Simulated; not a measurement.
Li5B6H24 (charge −1): geometry relaxation (part 1 of 2)

System: Li5B6H24 (defect cell, 35 atoms in the cell, total charge −1).
Method: DFT PBE, scalar-relativistic, plane waves, PAW, no spin polarisation.

The structure derives from an entry of the Crystallography Open Database.

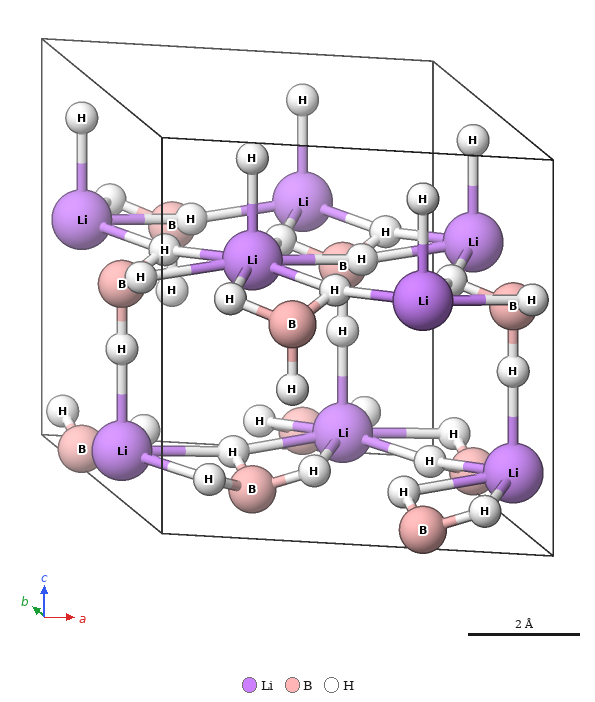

*The starting structure (ball-and-stick view of the cell of the calculation, seen slightly off an axis).*

The input
```yaml
crystal:
  lattice:
    - [-6.2889136763, -3.6309060039, 0.0]
    - [6.2889136763, -3.6309060039, 0.0]
    - [0.0, 0.0, 7.4251422725]
  atoms:
    - { symbol: Li, position: [0.0, 1.3333333333, 0.1263953754] }
    - { symbol: Li, position: [0.6666666667, 0.6666666667, 0.1263953754] }
    - { symbol: Li, position: [0.3333333333, 0.3333333333, 0.6263953754] }
    - { symbol: Li, position: [0.0, 0.6666666667, 0.6263953754] }
    - { symbol: Li, position: [0.6666666667, 1.0, 0.6263953754] }
    - { symbol: B, position: [0.3333333333, 1.0, 0.547323565] }
    - { symbol: B, position: [1.0, 0.3333333333, 0.547323565] }
    - { symbol: B, position: [0.6666666667, 0.6666666667, 0.547323565] }
    - { symbol: B, position: [0.3333333333, 0.3333333333, 0.047323565] }
    - { symbol: B, position: [0.0, 0.6666666667, 0.047323565] }
    - { symbol: B, position: [0.6666666667, 1.0, 0.047323565] }
    - { symbol: H, position: [0.3333333333, 1.0, 0.3831503827] }
    - { symbol: H, position: [1.0, 0.3333333333, 0.3831503827] }
    - { symbol: H, position: [0.6666666667, 0.6666666667, 0.3831503827] }
    - { symbol: H, position: [0.3333333333, 0.3333333333, 0.8831503827] }
    - { symbol: H, position: [0.0, 0.6666666667, 0.8831503827] }
    - { symbol: H, position: [0.6666666667, 1.0, 0.8831503827] }
    - { symbol: H, position: [0.4918140762, 0.1584807429, 0.6030435589] }
    - { symbol: H, position: [0.1584807429, 0.4918140762, 0.6030435589] }
    - { symbol: H, position: [0.8251474096, 0.8251474096, 0.6030435589] }
    - { symbol: H, position: [0.3333333333, 0.4918140762, 0.1030435589] }
    - { symbol: H, position: [1.0, 0.8251474096, 0.1030435589] }
    - { symbol: H, position: [0.6666666667, 0.1584807429, 0.1030435589] }
    - { symbol: H, position: [0.1748525904, 1.0, 0.6030435589] }
    - { symbol: H, position: [0.8415192571, 0.3333333333, 0.6030435589] }
    - { symbol: H, position: [0.5081859238, 0.6666666667, 0.6030435589] }
    - { symbol: H, position: [0.1748525904, 0.1748525904, 0.1030435589] }
    - { symbol: H, position: [0.8415192571, 0.5081859238, 0.1030435589] }
    - { symbol: H, position: [0.5081859238, 0.8415192571, 0.1030435589] }
    - { symbol: H, position: [0.3333333333, 0.8415192571, 0.6030435589] }
    - { symbol: H, position: [1.0, 0.1748525904, 0.6030435589] }
    - { symbol: H, position: [0.6666666667, 0.5081859238, 0.6030435589] }
    - { symbol: H, position: [0.4918140762, 0.3333333333, 0.1030435589] }
    - { symbol: H, position: [0.1584807429, 0.6666666667, 0.1030435589] }
    - { symbol: H, position: [0.8251474096, 0.0, 0.1030435589] }
total_charge: -1
basis:
  ecutwfc: 420
  xc_grid: 2
kpoints:
  mp_grid: { grid: [2, 2, 2], shift: [0.0, 0.0, 0.0] }
hamiltonian:
  xc: pbe
scf:
  occupations: { method: gaussian, width: 0.02 }
output:
  forces: true
  stress: false
  eigenvalues: true
  write_density: true
  write_potential: true
  elf: true
  volumetric_format: npy
relax:
  adjacent_minimum: "off"
  f_tol: 0.02
  max_steps: 60
```

Machine: 4 threads of Arm Neoverse V1, 24 GiB of memory available, shared host.

Launched with:
```bash
dft run input.yaml --threads 4 --pin off --max-ram 10240MiB --backend cpu --events-out ev --progress --plain --runs-dir out
```

Log
```
Engine: dft, aarch64-unknown-linux-gnu
Pseudopotentials: kind: paw
Pseudopotential: Li, paw, valence charge 3, recommended cutoff 420 eV (normal), Li.paw
Pseudopotential: B, paw, valence charge 3, recommended cutoff 420 eV (normal), B.paw
Pseudopotential: H, paw, valence charge 1, recommended cutoff 420 eV (normal), H.paw
Functional definition: PBE
  parameter kappa = 0.804
  parameter beta = 0.06672455060314922
  exchange = pbe_x(kappa = kappa, mu = beta*pi^2/3)
  correlation = pbe_c(beta = beta)
Crystal: 35 atoms, lattice volume = 339.098 Å³
Basis set: ecut = 420 eV, 6661 PW (Γ), exchange–correlation on 100×100×100 points (8 copies of the dense FFT grid, shifted against one another)
Bands: 64, of which v1, the nominal top of the filled ones, is band 29 counted from 1 (28 counted from 0)
Symmetry: 6 space group operations
Space group: P31m (ITA 157), of the structure as read, at distance tolerance 7.0e-5 Å
k-points: 4 of 8
Non-local potential: Li, projectors of the file, l = 0: 3, l = 1: 2, l = 2: 1
Non-local potential: B, projectors of the file, l = 0: 2, l = 1: 2, l = 2: 1
Non-local potential: H, projectors of the file, l = 0: 2, l = 1: 1
PAW form: soft (Blöchl's): semilocal exchange-correlation on the pseudo side does not see the compensation charge
PAW one-centre angular grid: Li, 110 points (default); XC on 64 Gauss nodes
PAW one-centre angular grid: B, 110 points (default); XC on 64 Gauss nodes
PAW one-centre angular grid: H, 110 points (default); XC on 64 Gauss nodes
Initial density: superposition of atomic densities (neutral atoms scaled as one to the charged cell's electrons: chi_scale 0, normalization atom), corrected by the library's trained network
Initial wavefunctions: pseudopotential atomic-orbital guess
Functional: x = pbe(κ = 0.804, μ = 0.2195149727645171), c = pbe(β = 0.06672455060314922)
SCF iter   1: F=—  HF=-2349.053161 eV  |F-HF|=—  |Δ(HF+E_count)|=         —  Δρ=8.10e-3  dr2=3.27e-1  ethr=1.77e-3  ⟨swp⟩=6.0  Hψ=1245  notcnv=0  defer=51
preconditioner: auto → Resta (q_TF=auto, 2.033 Å⁻¹)  ε∞=2.3  [insulator: Δε(μ)=6.233 eV  Ē_g=12.308 eV  σ=0.020 eV  W_gap=1.00  n_scr=58 (ndim 8)  ℏωp=14.0 eV  f_vac=0.111  D(μ)=0.00/eV (n_scr^D=0)  ε∞_Penn≈2.3]
SCF iter   2: F=—  HF=-2348.948504 eV  |F-HF|=—  |Δ(HF+E_count)|=   1.05e-1  Δρ=3.96e-3  dr2=7.23e-2  ethr=5.65e-4  ⟨swp⟩=2.0  Hψ=316  notcnv=0  defer=120
SCF iter   3: F=—  HF=-2348.922133 eV  |F-HF|=—  |Δ(HF+E_count)|=   2.64e-2  Δρ=8.79e-4  dr2=5.37e-3  ethr=1.25e-4  ⟨swp⟩=2.2  Hψ=232  notcnv=0  defer=120
SCF iter   4: F=—  HF=-2348.921704 eV  |F-HF|=—  |Δ(HF+E_count)|=   4.29e-4  Δρ=2.72e-4  dr2=2.82e-4  ethr=9.26e-6  ⟨swp⟩=2.2  Hψ=354  notcnv=0  defer=120
SCF iter   5: F=—  HF=-2348.921973 eV  |F-HF|=—  |Δ(HF+E_count)|=   2.69e-4  Δρ=4.17e-5  dr2=6.83e-6  ethr=4.86e-7  ⟨swp⟩=2.0  Hψ=373  notcnv=0  defer=120
SCF iter   6: F=-2348.921981 eV  HF=-2348.921981 eV  |F-HF|=3.38e-7  |Δ(HF+E_count)|=   8.02e-6  Δρ=1.21e-5  dr2=7.69e-7  ethr=1.18e-8  ⟨swp⟩=21.8  Hψ=2478  notcnv=0
SCF 1 converged in 6 iterations: F = -2348.921981 eV  dr2 = 7.69e-7
  greatest PAW one-centre occupation: 1.000 electrons in one spin orbital (limit 2), on the Li atom at site 1 (counted from 0), in its partial waves of l = 0
relax step   1: F+E_penalty+E_count = -2348.92198129 eV  Δ(F+E_penalty+E_count) = +0.000e0 eV  max|allowed force component| = 4.852e-1 eV/Å  Δτ_max = 0.0000 Å  (6 SCF iters, dr2 threshold 1.00e-5 eV, accepted)
Initial density: handed on by an earlier stage of this run
Initial wavefunctions: those handed on with the density
iter 1 solved again at ethr=1.76e-3 eV; its pass at ethr=3.10e-3 eV (dr2=1.02e0 eV) is discarded
SCF iter   1: F=—  HF=-2349.337825 eV  |F-HF|=—  |Δ(HF+E_count)|=         —  Δρ=2.15e-2  dr2=1.05e0  ethr=1.76e-3  ⟨swp⟩=1.0  Hψ=968  notcnv=0  defer=74
preconditioner: auto → Resta (q_TF=auto, 2.033 Å⁻¹)  ε∞=2.3  [insulator: Δε(μ)=6.139 eV  Ē_g=12.406 eV  σ=0.020 eV  W_gap=1.00  n_scr=58 (ndim 8)  ℏωp=14.0 eV  f_vac=0.090  D(μ)=0.00/eV (n_scr^D=0)  ε∞_Penn≈2.3]
SCF iter   2: F=—  HF=-2349.126692 eV  |F-HF|=—  |Δ(HF+E_count)|=   2.11e-1  Δρ=1.01e-2  dr2=1.95e-1  ethr=1.76e-3  ⟨swp⟩=2.0  Hψ=211  notcnv=0  defer=74
SCF iter   3: F=—  HF=-2349.095506 eV  |F-HF|=—  |Δ(HF+E_count)|=   3.12e-2  Δρ=8.85e-4  dr2=1.46e-3  ethr=3.37e-4  ⟨swp⟩=2.0  Hψ=235  notcnv=0  defer=109
SCF iter   4: F=—  HF=-2349.095648 eV  |F-HF|=—  |Δ(HF+E_count)|=   1.42e-4  Δρ=9.82e-5  dr2=5.56e-5  ethr=2.52e-6  ⟨swp⟩=2.5  Hψ=350  notcnv=0  defer=120
SCF iter   5: F=-2349.095685 eV  HF=-2349.095684 eV  |F-HF|=9.93e-7  |Δ(HF+E_count)|=   3.54e-5  Δρ=2.98e-5  dr2=5.37e-6  ethr=2.54e-8  ⟨swp⟩=19.5  Hψ=2453  notcnv=0
SCF 2 converged in 5 iterations: F = -2349.095685 eV  dr2 = 5.37e-6
[... from here on the iterations of each SCF are left out, up to the last one ...]
relax step   2: F+E_penalty+E_count = -2349.09568468 eV  Δ(F+E_penalty+E_count) = -1.737e-1 eV  max|allowed force component| = 1.606e-1 eV/Å  Δτ_max = 0.1917 Å  (5 SCF iters, dr2 threshold 1.47e-5 eV, accepted)
preconditioner: auto → Resta (q_TF=auto, 2.033 Å⁻¹)  ε∞=2.3  [insulator: Δε(μ)=6.193 eV  Ē_g=12.417 eV  σ=0.020 eV  W_gap=1.00  n_scr=58 (ndim 8)  ℏωp=14.0 eV  f_vac=0.086  D(μ)=0.00/eV (n_scr^D=0)  ε∞_Penn≈2.3]
SCF 3 converged in 6 iterations: F = -2349.115230 eV  dr2 = 1.49e-7
relax step   3: F+E_penalty+E_count = -2349.11522964 eV  Δ(F+E_penalty+E_count) = -1.954e-2 eV  max|allowed force component| = 5.711e-2 eV/Å  Δτ_max = 0.0988 Å  (6 SCF iters, dr2 threshold 1.61e-6 eV, accepted)
preconditioner: auto → Resta (q_TF=auto, 2.033 Å⁻¹)  ε∞=2.3  [insulator: Δε(μ)=6.239 eV  Ē_g=12.427 eV  σ=0.020 eV  W_gap=1.00  n_scr=58 (ndim 8)  ℏωp=14.0 eV  f_vac=0.087  D(μ)=0.00/eV (n_scr^D=0)  ε∞_Penn≈2.3]
SCF 4 converged in 6 iterations: F = -2349.125447 eV  dr2 = 3.15e-8
relax step   4: F+E_penalty+E_count = -2349.12544670 eV  Δ(F+E_penalty+E_count) = -1.022e-2 eV  max|allowed force component| = 4.823e-2 eV/Å  Δτ_max = 0.0523 Å  (6 SCF iters, accepted)
preconditioner: auto → Resta (q_TF=auto, 2.033 Å⁻¹)  ε∞=2.3  [insulator: Δε(μ)=6.252 eV  Ē_g=12.426 eV  σ=0.020 eV  W_gap=1.00  n_scr=58 (ndim 8)  ℏωp=14.0 eV  f_vac=0.088  D(μ)=0.00/eV (n_scr^D=0)  ε∞_Penn≈2.3]
SCF 5 converged in 6 iterations: F = -2349.136539 eV  dr2 = 5.03e-8
relax step   5: F+E_penalty+E_count = -2349.13653942 eV  Δ(F+E_penalty+E_count) = -1.109e-2 eV  max|allowed force component| = 6.445e-2 eV/Å  Δτ_max = 0.0630 Å  (6 SCF iters, accepted)
preconditioner: auto → Resta (q_TF=auto, 2.033 Å⁻¹)  ε∞=2.3  [insulator: Δε(μ)=6.272 eV  Ē_g=12.430 eV  σ=0.020 eV  W_gap=1.00  n_scr=58 (ndim 8)  ℏωp=14.0 eV  f_vac=0.088  D(μ)=0.00/eV (n_scr^D=0)  ε∞_Penn≈2.3]
SCF 6 converged in 5 iterations: F = -2349.151855 eV  dr2 = 2.65e-7
relax step   6: F+E_penalty+E_count = -2349.15185496 eV  Δ(F+E_penalty+E_count) = -1.532e-2 eV  max|allowed force component| = 6.611e-2 eV/Å  Δτ_max = 0.0523 Å  (5 SCF iters, dr2 threshold 2.96e-6 eV, accepted)
preconditioner: auto → Resta (q_TF=auto, 2.033 Å⁻¹)  ε∞=2.3  [insulator: Δε(μ)=6.290 eV  Ē_g=12.432 eV  σ=0.020 eV  W_gap=1.00  n_scr=58 (ndim 8)  ℏωp=14.0 eV  f_vac=0.090  D(μ)=0.00/eV (n_scr^D=0)  ε∞_Penn≈2.3]
SCF 7 converged in 5 iterations: F = -2349.174386 eV  dr2 = 6.30e-7
  Residual-converged pass: ⟨swp⟩=1.0  Hψ=272  notcnv=0  max |occ|·‖R‖ = 7.0e-9 eV (tolerance 1.0e-8 eV)  dr2=6.30e-7  dr2_onsite=4.12e-9  max |Δocc| = 0.0e0
relax step   7: F+E_penalty+E_count = -2349.17438572 eV  Δ(F+E_penalty+E_count) = -2.253e-2 eV  max|allowed force component| = 7.765e-2 eV/Å  Δτ_max = 0.0648 Å  (5 SCF iters, dr2 threshold 4.37e-6 eV, accepted)
preconditioner: auto → Resta (q_TF=auto, 2.033 Å⁻¹)  ε∞=2.3  [insulator: Δε(μ)=6.324 eV  Ē_g=12.429 eV  σ=0.020 eV  W_gap=1.00  n_scr=58 (ndim 8)  ℏωp=14.0 eV  f_vac=0.091  D(μ)=0.00/eV (n_scr^D=0)  ε∞_Penn≈2.3]
SCF 8 converged in 5 iterations: F = -2349.206028 eV  dr2 = 8.70e-7
relax step   8: F+E_penalty+E_count = -2349.20602788 eV  Δ(F+E_penalty+E_count) = -3.164e-2 eV  max|allowed force component| = 1.007e-1 eV/Å  Δτ_max = 0.0754 Å  (5 SCF iters, dr2 threshold 6.03e-6 eV, accepted)
preconditioner: auto → Resta (q_TF=auto, 2.033 Å⁻¹)  ε∞=2.3  [insulator: Δε(μ)=6.365 eV  Ē_g=12.421 eV  σ=0.020 eV  W_gap=1.00  n_scr=58 (ndim 8)  ℏωp=14.0 eV  f_vac=0.091  D(μ)=0.00/eV (n_scr^D=0)  ε∞_Penn≈2.3]
SCF 9 converged in 5 iterations: F = -2349.247507 eV  dr2 = 1.46e-6
relax step   9: F+E_penalty+E_count = -2349.24750706 eV  Δ(F+E_penalty+E_count) = -4.148e-2 eV  max|allowed force component| = 1.328e-1 eV/Å  Δτ_max = 0.0862 Å  (5 SCF iters, dr2 threshold 1.01e-5 eV, accepted)
preconditioner: auto → Resta (q_TF=auto, 2.033 Å⁻¹)  ε∞=2.3  [insulator: Δε(μ)=6.421 eV  Ē_g=12.418 eV  σ=0.020 eV  W_gap=1.00  n_scr=58 (ndim 8)  ℏωp=14.0 eV  f_vac=0.093  D(μ)=0.00/eV (n_scr^D=0)  ε∞_Penn≈2.3]
SCF 10 converged in 5 iterations: F = -2349.296963 eV  dr2 = 1.81e-6
relax step  10: F+E_penalty+E_count = -2349.29696336 eV  Δ(F+E_penalty+E_count) = -4.946e-2 eV  max|allowed force component| = 1.563e-1 eV/Å  Δτ_max = 0.0921 Å  (5 SCF iters, dr2 threshold 1.76e-5 eV, accepted)
preconditioner: auto → Resta (q_TF=auto, 2.033 Å⁻¹)  ε∞=2.3  [insulator: Δε(μ)=6.475 eV  Ē_g=12.417 eV  σ=0.020 eV  W_gap=1.00  n_scr=58 (ndim 8)  ℏωp=14.0 eV  f_vac=0.096  D(μ)=0.00/eV (n_scr^D=0)  ε∞_Penn≈2.3]
SCF 11 converged in 5 iterations: F = -2349.349380 eV  dr2 = 2.38e-6
relax step  11: F+E_penalty+E_count = -2349.34937956 eV  Δ(F+E_penalty+E_count) = -5.242e-2 eV  max|allowed force component| = 1.730e-1 eV/Å  Δτ_max = 0.0926 Å  (5 SCF iters, dr2 threshold 2.44e-5 eV, accepted)
preconditioner: auto → Resta (q_TF=auto, 2.033 Å⁻¹)  ε∞=2.3  [insulator: Δε(μ)=6.521 eV  Ē_g=12.380 eV  σ=0.020 eV  W_gap=1.00  n_scr=58 (ndim 8)  ℏωp=14.0 eV  f_vac=0.103  D(μ)=0.00/eV (n_scr^D=0)  ε∞_Penn≈2.3]
SCF 12 converged in 5 iterations: F = -2349.448819 eV  dr2 = 4.30e-6
relax step  12: F+E_penalty+E_count = -2349.44881920 eV  Δ(F+E_penalty+E_count) = -9.944e-2 eV  max|allowed force component| = 2.198e-1 eV/Å  Δτ_max = 0.1932 Å  (5 SCF iters, dr2 threshold 2.99e-5 eV, accepted)
preconditioner: auto → Resta (q_TF=auto, 2.033 Å⁻¹)  ε∞=2.3  [insulator: Δε(μ)=6.638 eV  Ē_g=12.394 eV  σ=0.020 eV  W_gap=1.00  n_scr=58 (ndim 8)  ℏωp=14.0 eV  f_vac=0.120  D(μ)=0.00/eV (n_scr^D=0)  ε∞_Penn≈2.3]
SCF 13 converged in 5 iterations: F = -2349.496551 eV  dr2 = 7.90e-6
relax step  13: F+E_penalty+E_count = -2349.49655113 eV  Δ(F+E_penalty+E_count) = -4.773e-2 eV  max|allowed force component| = 2.902e-1 eV/Å  Δτ_max = 0.1950 Å  (5 SCF iters, dr2 threshold 4.83e-5 eV, accepted)
preconditioner: auto → Resta (q_TF=auto, 2.033 Å⁻¹)  ε∞=2.3  [insulator: Δε(μ)=6.779 eV  Ē_g=12.444 eV  σ=0.020 eV  W_gap=1.00  n_scr=58 (ndim 8)  ℏωp=14.0 eV  f_vac=0.115  D(μ)=0.00/eV (n_scr^D=0)  ε∞_Penn≈2.3]
SCF 14 converged in 4 iterations: F = -2349.519027 eV  dr2 = 2.48e-5
relax step  14: F+E_penalty+E_count = -2349.51902687 eV  Δ(F+E_penalty+E_count) = -2.248e-2 eV  max|allowed force component| = 1.332e-1 eV/Å  Δτ_max = 0.0616 Å  (4 SCF iters, dr2 threshold 8.42e-5 eV, accepted)
preconditioner: auto → Resta (q_TF=auto, 2.033 Å⁻¹)  ε∞=2.3  [insulator: Δε(μ)=6.666 eV  Ē_g=12.407 eV  σ=0.020 eV  W_gap=1.00  n_scr=58 (ndim 8)  ℏωp=14.0 eV  f_vac=0.108  D(μ)=0.00/eV (n_scr^D=0)  ε∞_Penn≈2.3]
SCF 15 converged in 5 iterations: F = -2349.520734 eV  dr2 = 3.75e-7
relax step  15: F+E_penalty+E_count = -2349.52073378 eV  Δ(F+E_penalty+E_count) = -1.707e-3 eV  max|allowed force component| = 5.392e-2 eV/Å  Δτ_max = 0.0396 Å  (5 SCF iters, dr2 threshold 3.74e-6 eV, accepted)
preconditioner: auto → Resta (q_TF=auto, 2.033 Å⁻¹)  ε∞=2.3  [insulator: Δε(μ)=6.718 eV  Ē_g=12.413 eV  σ=0.020 eV  W_gap=1.00  n_scr=58 (ndim 8)  ℏωp=14.0 eV  f_vac=0.109  D(μ)=0.00/eV (n_scr^D=0)  ε∞_Penn≈2.3]
SCF 16 converged in 5 iterations: F = -2349.523752 eV  dr2 = 3.09e-7
relax step  16: F+E_penalty+E_count = -2349.52375204 eV  Δ(F+E_penalty+E_count) = -3.018e-3 eV  max|allowed force component| = 3.738e-2 eV/Å  Δτ_max = 0.0330 Å  (5 SCF iters, dr2 threshold 4.76e-7 eV, accepted)
preconditioner: auto → Resta (q_TF=auto, 2.033 Å⁻¹)  ε∞=2.3  [insulator: Δε(μ)=6.732 eV  Ē_g=12.418 eV  σ=0.020 eV  W_gap=1.00  n_scr=58 (ndim 8)  ℏωp=14.0 eV  f_vac=0.111  D(μ)=0.00/eV (n_scr^D=0)  ε∞_Penn≈2.3]
SCF 17 converged in 6 iterations: F = -2349.524428 eV  dr2 = 5.12e-9
relax step  17: F+E_penalty+E_count = -2349.52442758 eV  Δ(F+E_penalty+E_count) = -6.755e-4 eV  max|allowed force component| = 2.366e-2 eV/Å  Δτ_max = 0.0188 Å  (6 SCF iters, accepted)
SCF iter   1: F=—  HF=-2349.525087 eV  |F-HF|=—  |Δ(HF+E_count)|=         —  Δρ=9.25e-4  dr2=1.45e-3  ethr=4.87e-5  ⟨swp⟩=3.0  Hψ=476  notcnv=0  defer=113
preconditioner: auto → Resta (q_TF=auto, 2.033 Å⁻¹)  ε∞=2.3  [insulator: Δε(μ)=6.722 eV  Ē_g=12.415 eV  σ=0.020 eV  W_gap=1.00  n_scr=58 (ndim 8)  ℏωp=14.0 eV  f_vac=0.110  D(μ)=0.00/eV (n_scr^D=0)  ε∞_Penn≈2.3]
SCF iter   2: F=—  HF=-2349.524951 eV  |F-HF|=—  |Δ(HF+E_count)|=   1.36e-4  Δρ=4.66e-4  dr2=3.55e-4  ethr=2.50e-6  ⟨swp⟩=1.0  Hψ=296  notcnv=0  defer=113
SCF iter   3: F=—  HF=-2349.524930 eV  |F-HF|=—  |Δ(HF+E_count)|=   2.13e-5  Δρ=2.42e-5  dr2=2.75e-6  ethr=6.12e-7  ⟨swp⟩=3.0  Hψ=245  notcnv=0  defer=113
SCF iter   4: F=—  HF=-2349.524734 eV  |F-HF|=—  |Δ(HF+E_count)|=   1.96e-4  Δρ=8.01e-6  dr2=3.18e-7  ethr=4.75e-9  ⟨swp⟩=2.0  Hψ=247  notcnv=0  defer=113
SCF iter   5: F=-2349.524734 eV  HF=-2349.524734 eV  |F-HF|=2.32e-8  |Δ(HF+E_count)|=   1.65e-7  Δρ=2.06e-6  dr2=2.34e-8  ethr=1.72e-10  ⟨swp⟩=14.0  Hψ=1683  notcnv=0
SCF 18 converged in 5 iterations: F = -2349.524734 eV  dr2 = 2.34e-8
relax step  18: F+E_penalty+E_count = -2349.52473407 eV  Δ(F+E_penalty+E_count) = -3.065e-4 eV  max|allowed force component| = 1.271e-2 eV/Å  Δτ_max = 0.0164 Å  (5 SCF iters, accepted)
```

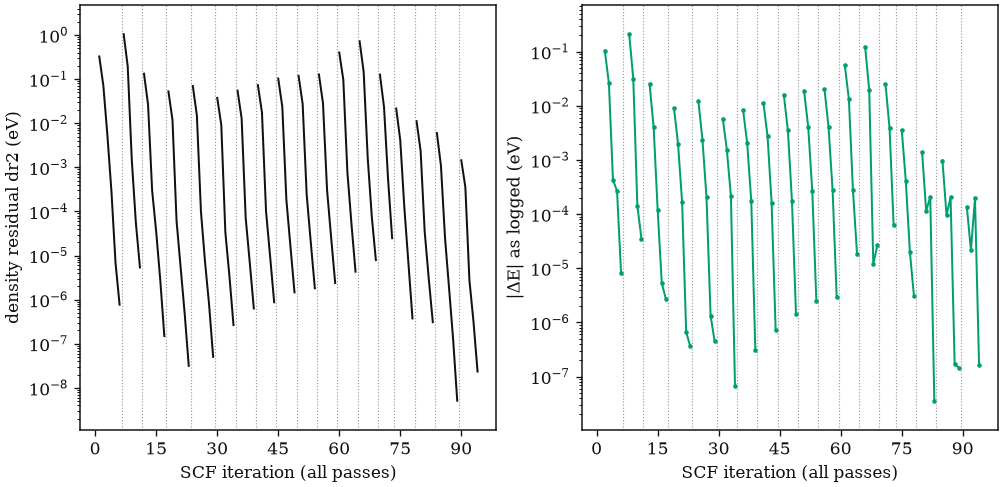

*Convergence of the self-consistent field: density residual dr2 and size of the energy change against the SCF iteration. The dotted lines part the SCF passes of the relaxation: geometry steps, rejected trials and re-solves on a re-selected basis.*

The 18 passes take 4 to 6 iterations each, 94 in all.

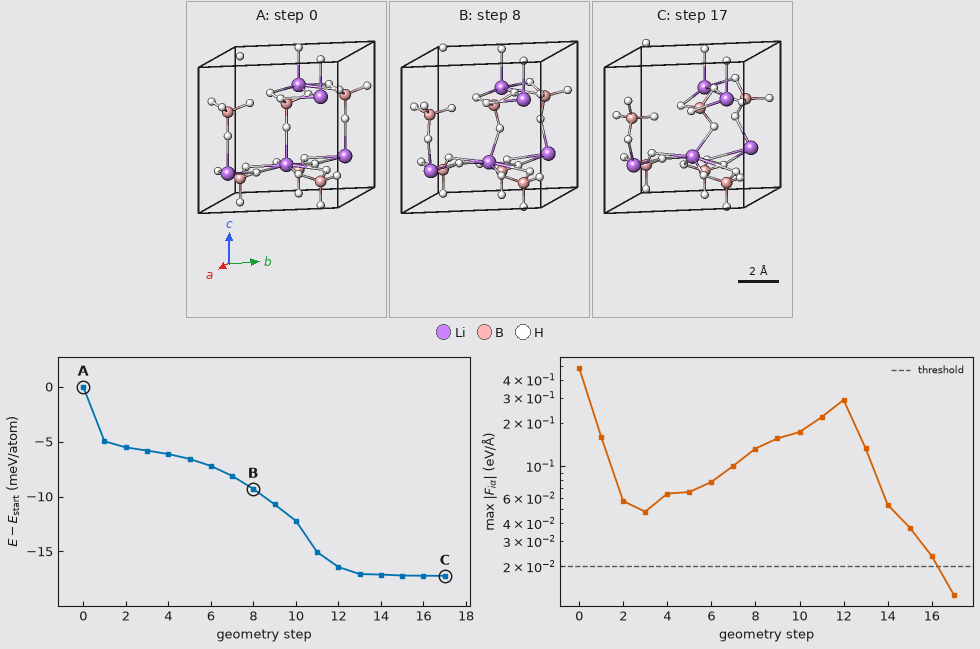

*Frames of the relaxation (ball-and-stick view of the cell of the calculation (origin shifted), seen slightly off an axis) above the curves, on which the letters mark them (the first geometry is step 0 here and step 1 in the log).*

Timing: the PBE relaxation behind this (35 atoms in its input) took 33 s of wall time on 4 threads of Arm Neoverse V1. The machine was shared, and the program was a development build.
